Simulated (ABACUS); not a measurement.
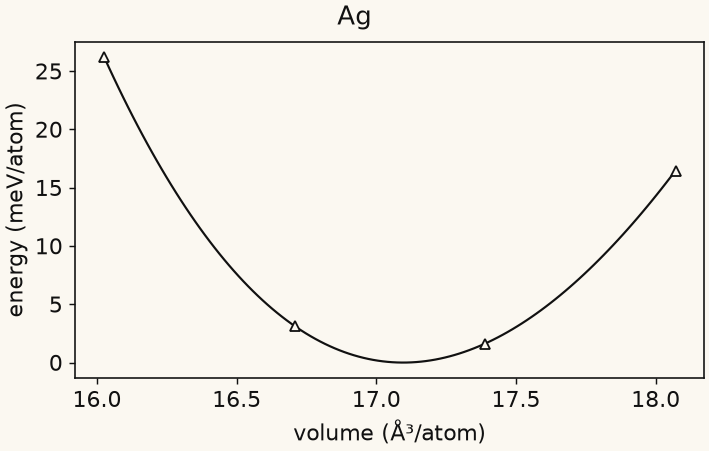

The plot gives the computed energy against volume for Ag, space group Fm-3m (No. 225).

Cell as given: a = 2.889 Å, b = 2.889 Å, c = 2.889 Å, α = 60.00°, β = 60.00°, γ = 60.00°; 1 atom.

Computed with ABACUS 3.10.1: DFT in plane waves or numerical atomic orbitals with pseudopotentials, no spin polarisation; energies at scaled volumes of the given cell, shape and fractions fixed, counted from the fit's minimum, third-order Birch-Murnaghan fit. Level: SCAN.

| setting | value |
| --- | --- |
| k mesh | 8×8×8 |
| occupations | Fermi–Dirac |
| smearing width | 0.05 eV |
| potentials | SG15 ONCV 1.2 PBE |
| wave cutoff | 1361 eV |
| density cutoff | 5442 eV |
| program settings | basis DZP |

Give the fitted equation-of-state parameters.

A third-order Birch–Murnaghan fit gives V0 = 17.10 Å³/atom, B0 = 108 GPa and B′ = 5.9.

Keep in mind: coarse k mesh; home made orbitals.

Cost: 5 timed runs behind this (SCAN equation of state) took 10 to 47 s of wall time each (median 12 s), on 4 MPI ranks of Intel Xeon Platinum 8375C (Ice Lake). Launch command: `OMP_NUM_THREADS=1 mpirun -np 4 abacus > log`. The hosts were shared, so the times are rough.
